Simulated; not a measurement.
# BH₂S (doublet): PBE, r2SCAN, PBE0, B3LYP, wB97M-V, B2PLYP, RPA-PBE over vertical spin and charge gaps, cc-pVDZ

Aim: run BH₂S (doublet) with these functionals over vertical spin and charge gaps, and hold them against the top wave-function level at the same points.

The runs use an electronic-structure code, Gaussian basis; cc-pVDZ, all electrons in the functionals, frozen cores in the correlation of double hybrids and RPA.

To be run: PBE, r2SCAN, PBE0, B3LYP, wB97M-V, B2PLYP, RPA-PBE, at charge 0, doublet; charge 0, quartet; charge 1, singlet; charge 1, triplet.

6 further runs of the same task are left out: 2 for a known fault of the program, 4 set aside as unsound or not needed.

### Step 1. What is computed

The geometry is a PBE0/def2-TZVP stationary point (not a proven minimum).

4 atoms, charge 0, spin multiplicity 2.

Atoms are counted from 1 here; the program's logs count them from 0.

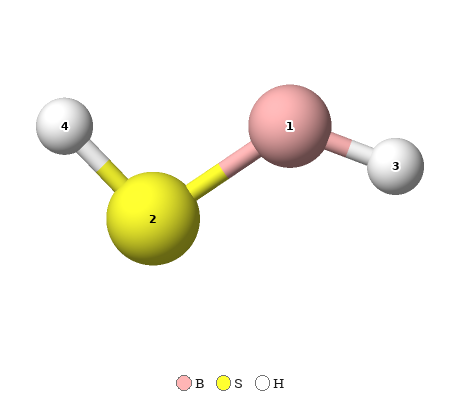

The structure; boron pink, sulfur yellow, hydrogen white; atoms are numbered from 1 in the order of the file.

No dispersion term is added; wB97M-V holds VV10 nonlocal correlation. B3LYP takes the VWN-RPA correlation.

The geometry shown and the zero of energy belong to the point charge 0, doublet. The yardstick, RCCSDTQ, and other wave-function levels (R restricted, U unrestricted, valence and pair active spaces) come from earlier runs.

### Step 2. PBE, charge 0, doublet

in.yaml

```yaml
crystal:
  periodic: [false, false, false]
  atoms:
    - {symbol: B, position_ang: [0.000000, -0.247959, 1.248665]}
    - {symbol: S, position_ang: [0.000000, 0.102017, -0.457708]}
    - {symbol: H, position_ang: [0.000000, 0.569475, 2.112516]}
    - {symbol: H, position_ang: [0.000000, -1.155317, -0.944703]}
basis:
  gaussian: {orbitals: cc-pVDZ}
magnetization: {spin_polarized: true, initial_magnetization: 1}
hamiltonian: {xc: {name: PBE}}
output: {orbitals: {seedname: orbitals}}
```

Run with:

```
$ dft run in.yaml --threads 1 --pin off --events-out ev --progress --plain --max-ram 2816MiB --backend cpu
```

Standard output:

```text
Functional definition: PBE
  name "PBE"
  cite "Perdew, Burke & Ernzerhof, Phys. Rev. Lett. 77, 3865 (1996) doi:10.1103/PhysRevLett.77.3865"
  parent pbe
  parameter kappa = 0.804
  parameter beta = 0.06672455060314922
  exchange = pbe_x(kappa = kappa, mu = beta*pi^2/3)
  correlation = pbe_c(beta = beta)
521 factors; their error is unknown
mean field evaluation 1: about -11535.1542 eV, gradient 1.4e1 eV
mean field evaluation 2: about -11533.7782 eV, gradient 1.9e1 eV
mean field evaluation 4: about -11536.6757 eV, gradient 1.2e0 eV
mean field evaluation 8: about -11536.6591 eV, gradient 2.1e-2 eV
mean field -11536.65911823 eV, -423.9644027667 hartree, gradient 5.8e-5 eV, S^2 0.754116; 0 other end points of the search recorded, 0 dependent functions left out
reference -11536.65914587 eV, -423.9644037823 hartree; 12, 11 occupied and 30, 31 virtual orbitals, 521 factors
Total energy: -11536.65914587 eV, -423.9644037823 hartree
```

Run time: 0.58 s. Hardware: 1 thread of AMD EPYC 7R13, shared host.

From the report: ⟨S²⟩ of the determinant 0.754 (pure doublet: 0.75).

### Step 3. PBE, charge 0, quartet

in.yaml: that of step 2 with these lines changed.

```diff
@@ -9,3 +9,3 @@
   gaussian: {orbitals: cc-pVDZ}
-magnetization: {spin_polarized: true, initial_magnetization: 1}
+magnetization: {spin_polarized: true, initial_magnetization: 3}
 hamiltonian: {xc: {name: PBE}}
```

The command is unchanged.

Standard output, shortened:

```text
Functional definition: PBE
  name "PBE"
  cite "Perdew, Burke & Ernzerhof, Phys. Rev. Lett. 77, 3865 (1996) doi:10.1103/PhysRevLett.77.3865"
  parent pbe
[...]
521 factors; their error is unknown
[...]
mean field -11531.72041189 eV, -423.7829086563 hartree, gradient 1.1e-5 eV, S^2 3.757562; 10 other end points of the search recorded, 0 dependent functions left out
reference -11531.72044142 eV, -423.7829097413 hartree; 13, 10 occupied and 29, 32 virtual orbitals, 521 factors
Total energy: -11531.72044142 eV, -423.7829097413 hartree
```

Run time: 2.6 s. Hardware: 1 thread of AMD EPYC 7R13, shared host.

From the report: ⟨S²⟩ of the determinant 3.758 (pure quartet: 3.75).

From charge 0, doublet: +113.9 kcal/mol.

### Step 4. PBE, charge 1, singlet

in.yaml: that of step 3 with these lines changed.

```diff
@@ -9,3 +9,3 @@
   gaussian: {orbitals: cc-pVDZ}
-magnetization: {spin_polarized: true, initial_magnetization: 3}
+total_charge: 1
 hamiltonian: {xc: {name: PBE}}
```

Same command.

Standard output, shortened:

```text
Functional definition: PBE
  name "PBE"
  cite "Perdew, Burke & Ernzerhof, Phys. Rev. Lett. 77, 3865 (1996) doi:10.1103/PhysRevLett.77.3865"
  parent pbe
[...]
521 factors; their error is unknown
[...]
mean field -11528.28499866 eV, -423.6566595487 hartree, gradient 2.9e-5 eV, S^2 0.000000; 0 other end points of the search recorded, 0 dependent functions left out
reference -11528.28502524 eV, -423.6566605253 hartree; 11, 11 occupied and 31, 31 virtual orbitals, 521 factors
Total energy: -11528.28502524 eV, -423.6566605253 hartree
```

It took 0.3 s on 1 thread of AMD EPYC 7R13, shared host.

From charge 0, doublet: +193.1 kcal/mol.

### Step 5. PBE, charge 1, triplet

in.yaml: that of step 4 with these lines changed.

```diff
@@ -10,2 +10,3 @@
 total_charge: 1
+magnetization: {spin_polarized: true, initial_magnetization: 2}
 hamiltonian: {xc: {name: PBE}}
```

Same command.

Standard output, shortened:

```text
Functional definition: PBE
  name "PBE"
  cite "Perdew, Burke & Ernzerhof, Phys. Rev. Lett. 77, 3865 (1996) doi:10.1103/PhysRevLett.77.3865"
  parent pbe
[...]
521 factors; their error is unknown
[...]
mean field -11525.43593712 eV, -423.5519584681 hartree, gradient 3.8e-5 eV, S^2 2.003765; 7 other end points of the search recorded, 0 dependent functions left out
reference -11525.43596636 eV, -423.5519595428 hartree; 12, 10 occupied and 30, 32 virtual orbitals, 521 factors
Total energy: -11525.43596636 eV, -423.5519595428 hartree
```

Run time: 1.9 s. Hardware: 1 thread of AMD EPYC 7R13, shared host.

From the report: ⟨S²⟩ of the determinant 2.004 (pure triplet: 2.00).

From charge 0, doublet: +258.8 kcal/mol.

### Step 6. r2SCAN, charge 0, doublet

in.yaml: that of step 5 with these lines changed.

```diff
@@ -9,5 +9,3 @@
   gaussian: {orbitals: cc-pVDZ}
-total_charge: 1
-magnetization: {spin_polarized: true, initial_magnetization: 2}
-hamiltonian: {xc: {name: PBE}}
-output: {orbitals: {seedname: orbitals}}
+magnetization: {spin_polarized: true, initial_magnetization: 1}
+hamiltonian: {xc: {name: r2SCAN}}
```

Launched as before.

Standard output, shortened:

```text
Functional definition: r2SCAN
  name "r2SCAN"
  cite "Furness, Kaplan, Ning, Perdew & Sun, J. Phys. Chem. Lett. 11, 8208 (2020) doi:10.1021/acs.jpclett.0c02405"
  cite "Furness, Kaplan, Ning, Perdew & Sun, J. Phys. Chem. Lett. 11, 9248 (2020) doi:10.1021/acs.jpclett.0c03077"
  parent r2scan
[...]
521 factors; their error is unknown
[...]
mean field -11541.46530139 eV, -424.1410267399 hartree, gradient 1.9e-5 eV, S^2 0.755539; 0 other end points of the search recorded, 0 dependent functions left out
reference -11541.46530997 eV, -424.1410270552 hartree; 12, 11 occupied and 30, 31 virtual orbitals, 521 factors
Total energy: -11541.46530997 eV, -424.1410270552 hartree
```

Wall time 1.4 s (1 thread of AMD EPYC 7R13, shared host).

From the report: ⟨S²⟩ of the determinant 0.756 (pure doublet: 0.75).

### Step 7. r2SCAN, charge 0, quartet

in.yaml: that of step 6 with these lines changed.

```diff
@@ -9,3 +9,4 @@
   gaussian: {orbitals: cc-pVDZ}
-magnetization: {spin_polarized: true, initial_magnetization: 1}
+magnetization: {spin_polarized: true, initial_magnetization: 3}
 hamiltonian: {xc: {name: r2SCAN}}
+output: {forces: true}
```

Launched as before.

Standard output:

```text
Functional definition: r2SCAN
  name "r2SCAN"
  cite "Furness, Kaplan, Ning, Perdew & Sun, J. Phys. Chem. Lett. 11, 8208 (2020) doi:10.1021/acs.jpclett.0c02405"
  cite "Furness, Kaplan, Ning, Perdew & Sun, J. Phys. Chem. Lett. 11, 9248 (2020) doi:10.1021/acs.jpclett.0c03077"
  parent r2scan
  parameter k0 = 0.174
  parameter k1 = 0.065
  parameter a1 = 4.9479
  exchange = r2scan_x(k0 = k0, k1 = k1, a1 = a1)
  correlation = r2scan_c
521 factors; their error is unknown
mean field evaluation 1: about -11533.9481 eV, gradient 1.8e1 eV
mean field evaluation 2: about -11513.0216 eV, gradient 4.4e1 eV
mean field evaluation 4: about -11536.5425 eV, gradient 3.6e0 eV
mean field evaluation 8: about -11536.6504 eV, gradient 7.3e-2 eV
mean field evaluation 16: about -11536.6262 eV, gradient 6.2e-5 eV
mean field evaluation 32: about -11535.4303 eV, gradient 1.1e0 eV
mean field -11536.62622829 eV, -423.9631940836 hartree, gradient 6.2e-5 eV, S^2 3.764115; 7 other end points of the search recorded, 0 dependent functions left out
the calculation of the forces begins
reference -11536.62623718 eV, -423.9631944103 hartree; 13, 10 occupied and 29, 32 virtual orbitals, 521 factors
Total energy: -11536.62623718 eV, -423.9631944103 hartree
Atom 0 at     0.000000    -0.247959     1.248665 Å, force    -0.000000    -1.065954     4.202154 eV/Å
Atom 1 at     0.000000     0.102017    -0.457708 Å, force     0.000000     1.393492    -3.733367 eV/Å
Atom 2 at     0.000000     0.569475     2.112516 Å, force    -0.000000     0.283191     0.050793 eV/Å
Atom 3 at     0.000000    -1.155317    -0.944703 Å, force     0.000000    -0.610729    -0.519580 eV/Å
Dipole moment:    -0.000000    -0.005248    -0.855787 e Å
```

It took 4.1 s on 1 thread of AMD EPYC 7R13, shared host.

From the report: ⟨S²⟩ of the determinant 3.764 (pure quartet: 3.75).

From charge 0, doublet: +111.6 kcal/mol.

### Step 8. r2SCAN, charge 1, singlet

in.yaml: that of step 7 with these lines changed.

```diff
@@ -9,4 +9,3 @@
   gaussian: {orbitals: cc-pVDZ}
-magnetization: {spin_polarized: true, initial_magnetization: 3}
+total_charge: 1
 hamiltonian: {xc: {name: r2SCAN}}
-output: {forces: true}
```

The command is unchanged.

Standard output, shortened:

```text
Functional definition: r2SCAN
  name "r2SCAN"
  cite "Furness, Kaplan, Ning, Perdew & Sun, J. Phys. Chem. Lett. 11, 8208 (2020) doi:10.1021/acs.jpclett.0c02405"
  cite "Furness, Kaplan, Ning, Perdew & Sun, J. Phys. Chem. Lett. 11, 9248 (2020) doi:10.1021/acs.jpclett.0c03077"
  parent r2scan
[...]
521 factors; their error is unknown
[...]
mean field -11532.86841394 eV, -423.8250969533 hartree, gradient 3.9e-5 eV, S^2 0.000000; 0 other end points of the search recorded, 0 dependent functions left out
reference -11532.86842118 eV, -423.8250972196 hartree; 11, 11 occupied and 31, 31 virtual orbitals, 521 factors
Total energy: -11532.86842118 eV, -423.8250972196 hartree
```

It took 0.73 s on 1 thread of AMD EPYC 7R13, shared host.

From charge 0, doublet: +198.2 kcal/mol.

### Step 9. r2SCAN, charge 1, triplet

in.yaml: that of step 8 with these lines changed.

```diff
@@ -10,2 +10,4 @@
 total_charge: 1
+magnetization: {spin_polarized: true, initial_magnetization: 2}
 hamiltonian: {xc: {name: r2SCAN}}
+output: {forces: true}
```

Launched as before.

Standard output:

```text
Functional definition: r2SCAN
  name "r2SCAN"
  cite "Furness, Kaplan, Ning, Perdew & Sun, J. Phys. Chem. Lett. 11, 8208 (2020) doi:10.1021/acs.jpclett.0c02405"
  cite "Furness, Kaplan, Ning, Perdew & Sun, J. Phys. Chem. Lett. 11, 9248 (2020) doi:10.1021/acs.jpclett.0c03077"
  parent r2scan
  parameter k0 = 0.174
  parameter k1 = 0.065
  parameter a1 = 4.9479
  exchange = r2scan_x(k0 = k0, k1 = k1, a1 = a1)
  correlation = r2scan_c
521 factors; their error is unknown
mean field evaluation 1: about -11528.8124 eV, gradient 1.3e1 eV
mean field evaluation 2: about -11529.2897 eV, gradient 1.1e1 eV
mean field evaluation 4: about -11530.2620 eV, gradient 5.5e-1 eV
mean field evaluation 8: about -11530.2376 eV, gradient 5.9e-2 eV
mean field evaluation 16: about -11526.1473 eV, gradient 1.6e1 eV
mean field evaluation 32: about -11528.5548 eV, gradient 4.1e0 eV
mean field -11530.23761754 eV, -423.7284169690 hartree, gradient 3.1e-5 eV, S^2 2.007098; 4 other end points of the search recorded, 0 dependent functions left out
the calculation of the forces begins
reference -11530.23762632 eV, -423.7284172915 hartree; 12, 10 occupied and 30, 32 virtual orbitals, 521 factors
Total energy: -11530.23762632 eV, -423.7284172915 hartree
Atom 0 at     0.000000    -0.247959     1.248665 Å, force    -0.000000    -0.734148     3.544558 eV/Å
Atom 1 at     0.000000     0.102017    -0.457708 Å, force     0.000000     1.443331    -3.106854 eV/Å
Atom 2 at     0.000000     0.569475     2.112516 Å, force     0.000000     0.068171    -0.005089 eV/Å
Atom 3 at     0.000000    -1.155317    -0.944703 Å, force     0.000000    -0.777355    -0.432616 eV/Å
Dipole moment:    -0.000000    -0.161227    -0.065991 e Å
```

Run time: 2.9 s. Hardware: 1 thread of AMD EPYC 7R13, shared host.

From the report: ⟨S²⟩ of the determinant 2.007 (pure triplet: 2.00).

From charge 0, doublet: +258.9 kcal/mol.

### Step 10. PBE0, charge 0, doublet

in.yaml: that of step 9 with these lines changed.

```diff
@@ -9,5 +9,4 @@
   gaussian: {orbitals: cc-pVDZ}
-total_charge: 1
-magnetization: {spin_polarized: true, initial_magnetization: 2}
-hamiltonian: {xc: {name: r2SCAN}}
-output: {forces: true}
+magnetization: {spin_polarized: true, initial_magnetization: 1}
+hamiltonian: {xc: {name: PBE0}}
+output: {orbitals: {seedname: orbitals}}
```

Same command.

Standard output, shortened:

```text
Functional definition: PBE0
  name "PBE0"
  cite "Adamo & Barone, J. Chem. Phys. 110, 6158 (1999) doi:10.1063/1.478522"
  cite "Perdew, Burke & Ernzerhof, Phys. Rev. Lett. 77, 3865 (1996) doi:10.1103/PhysRevLett.77.3865"
  parent pbe
[...]
414 factors; integrals over basis functions are off by at most 9.7e-4 eV
[...]
mean field -11537.82877028 eV, -424.0073866866 hartree, gradient 6.5e-5 eV, S^2 0.754470; 0 other end points of the search recorded, 0 dependent functions left out
reference -11537.82879109 eV, -424.0073874512 hartree; 12, 11 occupied and 30, 31 virtual orbitals, 414 factors
Total energy: -11537.82879109 eV, -424.0073874512 hartree
```

Run time: 0.88 s. Hardware: 1 thread of AMD EPYC 7R13, shared host.

From the report: ⟨S²⟩ of the determinant 0.754 (pure doublet: 0.75).

### Step 11. PBE0, charge 0, quartet

in.yaml: that of step 10 with these lines changed.

```diff
@@ -9,4 +9,4 @@
   gaussian: {orbitals: cc-pVDZ}
-magnetization: {spin_polarized: true, initial_magnetization: 1}
+magnetization: {spin_polarized: true, initial_magnetization: 3}
 hamiltonian: {xc: {name: PBE0}}
-output: {orbitals: {seedname: orbitals}}
+output: {forces: true, orbitals: {seedname: orbitals}}
```

Same command.

Standard output:

```text
Functional definition: PBE0
  name "PBE0"
  cite "Adamo & Barone, J. Chem. Phys. 110, 6158 (1999) doi:10.1063/1.478522"
  cite "Perdew, Burke & Ernzerhof, Phys. Rev. Lett. 77, 3865 (1996) doi:10.1103/PhysRevLett.77.3865"
  parent pbe
  parameter a = 0.25
  parameter kappa = 0.804
  parameter beta = 0.06672455060314922
  exchange = (1 - a)*pbe_x(kappa = kappa, mu = beta*pi^2/3) + a*exact_x
  correlation = pbe_c(beta = beta)
414 factors; integrals over basis functions are off by at most 9.7e-4 eV
mean field evaluation 1: about -11530.5389 eV, gradient 1.7e1 eV
mean field evaluation 2: about -11521.3644 eV, gradient 3.4e1 eV
mean field evaluation 4: about -11532.7313 eV, gradient 3.3e0 eV
mean field evaluation 8: about -11532.9510 eV, gradient 1.5e-1 eV
mean field evaluation 16: about -11532.9512 eV, gradient 1.3e-4 eV
mean field -11532.95122899 eV, -423.8281403504 hartree, gradient 3.3e-5 eV, S^2 3.759821; 1 other end points of the search recorded, 0 dependent functions left out
the calculation of the forces begins
reference -11532.95125136 eV, -423.8281411723 hartree; 13, 10 occupied and 29, 32 virtual orbitals, 414 factors
Total energy: -11532.95125136 eV, -423.8281411723 hartree
Atom 0 at     0.000000    -0.247959     1.248665 Å, force     0.000000    -1.041842     4.096337 eV/Å
Atom 1 at     0.000000     0.102017    -0.457708 Å, force     0.000000     1.318281    -3.676848 eV/Å
Atom 2 at     0.000000     0.569475     2.112516 Å, force    -0.000000     0.268648     0.048906 eV/Å
Atom 3 at     0.000000    -1.155317    -0.944703 Å, force    -0.000000    -0.545088    -0.468395 eV/Å
Dipole moment:    -0.000000     0.004125    -0.868364 e Å
```

It took 1 s on 1 thread of AMD EPYC 7R13, shared host.

From the report: ⟨S²⟩ of the determinant 3.760 (pure quartet: 3.75).

From charge 0, doublet: +112.5 kcal/mol.

### Step 12. PBE0, charge 1, singlet

in.yaml: that of step 11 with these lines changed.

```diff
@@ -9,4 +9,4 @@
   gaussian: {orbitals: cc-pVDZ}
-magnetization: {spin_polarized: true, initial_magnetization: 3}
+total_charge: 1
 hamiltonian: {xc: {name: PBE0}}
-output: {forces: true, orbitals: {seedname: orbitals}}
+output: {orbitals: {seedname: orbitals}}
```

The command is unchanged.

Standard output, shortened:

```text
Functional definition: PBE0
  name "PBE0"
  cite "Adamo & Barone, J. Chem. Phys. 110, 6158 (1999) doi:10.1063/1.478522"
  cite "Perdew, Burke & Ernzerhof, Phys. Rev. Lett. 77, 3865 (1996) doi:10.1103/PhysRevLett.77.3865"
  parent pbe
[...]
414 factors; integrals over basis functions are off by at most 9.7e-4 eV
[...]
mean field -11529.30363621 eV, -423.6940937881 hartree, gradient 4.2e-5 eV, S^2 0.000000; 0 other end points of the search recorded, 0 dependent functions left out
reference -11529.30365615 eV, -423.6940945210 hartree; 11, 11 occupied and 31, 31 virtual orbitals, 414 factors
Total energy: -11529.30365615 eV, -423.6940945210 hartree
```

It took 0.43 s on 1 thread of AMD EPYC 7R13, shared host.

From charge 0, doublet: +196.6 kcal/mol.

(Part 1 of 3 ends here.)
